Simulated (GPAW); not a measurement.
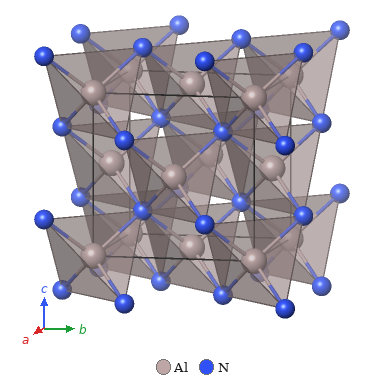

System: AlN, space group F-43m (No. 216). The picture shows the conventional cell.

Starting cell:
```
Al N
1.0
     0.00000    2.18399    2.18399
     2.18399    0.00000    2.18399
     2.18399    2.18399    0.00000
Al N
1 1
Direct
  0.00000 0.00000 0.00000
  0.25000 0.25000 0.25000
```

Computed with GPAW 26.7.0: PAW DFT in plane waves, on a grid or in atomic orbitals, no spin polarisation; energies at scaled volumes of the given cell, shape and fractions fixed, counted from the fit's minimum, third-order Birch-Murnaghan fit. Level: revPBE.

- k mesh: 10×10×10
- occupations: Fermi–Dirac
- smearing width: 0.05 eV
- potentials: GPAW PAW data sets (gpaw data 1.2.1)
- wave cutoff: 800 eV
- program settings: basis pw

Predict the energy against volume. The volume takes the values 9.79, 10.00, 10.21, 10.42, 10.63, 10.83, 11.04 Å³/atom.

A third-order Birch–Murnaghan fit gives V0 = 10.90 Å³/atom, B0 = 186 GPa and B′ = 4.0. The energy is 78.55 meV/atom at volume 9.79 Å³/atom and 1.00 meV/atom at 11.04 Å³/atom; the lowest computed point is at volume 10.83 Å³/atom (0.28 meV/atom), and no other minimum shows.

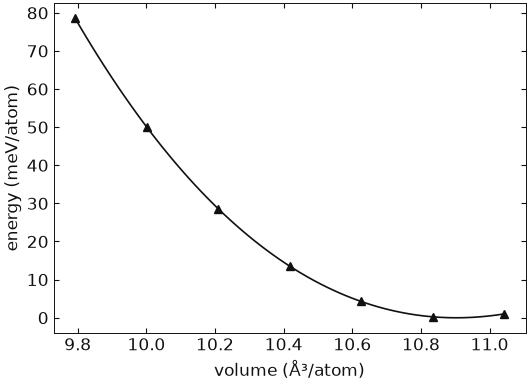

Time and hardware: the revPBE equation of state behind this (2 atoms in its input) needed 86 s of wall time on one thread of Arm Neoverse V1. The host was shared, so the time is rough.
